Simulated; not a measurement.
# Phonon dispersion of Na

Na, hexagonal, space group P6₃/mmc (No. 194), a = 3.726 Å and c = 6.054 Å. The plot shows phonons computed with PBEsol by density-functional perturbation theory on 3 × 3 × 2 wavevectors, at the computed lattice constants.

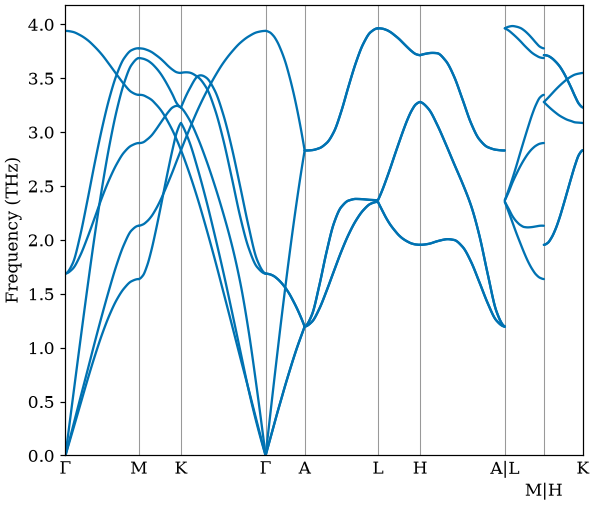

**What do the slopes of the acoustic branches at Γ tell?** Next to Γ, towards M, the slopes of the three acoustic branches are 1.5, 1.7 and 3.4 km/s; these are the speeds of sound in that direction.

**Which of the acoustic branches coincide along a line from Γ?** Along Γ–A, for example, the two lowest branches coincide: they are the transverse acoustic pair, which reaches 1.20 THz at A.

**What is the highest frequency on the path, in THz and in cm⁻¹?** 3.98 THz, which is 133 cm⁻¹.

**How many atoms does the primitive cell hold, judging by the number of branches?** Two: there are 6 branches, three for each atom.

Na normally takes another structure (Im3̄m).

The underlying crystal structure is not the ambient form of Na, or its cell was measured under non-ambient conditions.

Cost of the run (DFPT phonons, PBEsol, Na, 2 atoms, k-mesh 15×15×8, cutoff 420 eV, q-mesh 3×3×2): 2.4 min of wall time on 4 threads of Arm Neoverse V1, shared host.
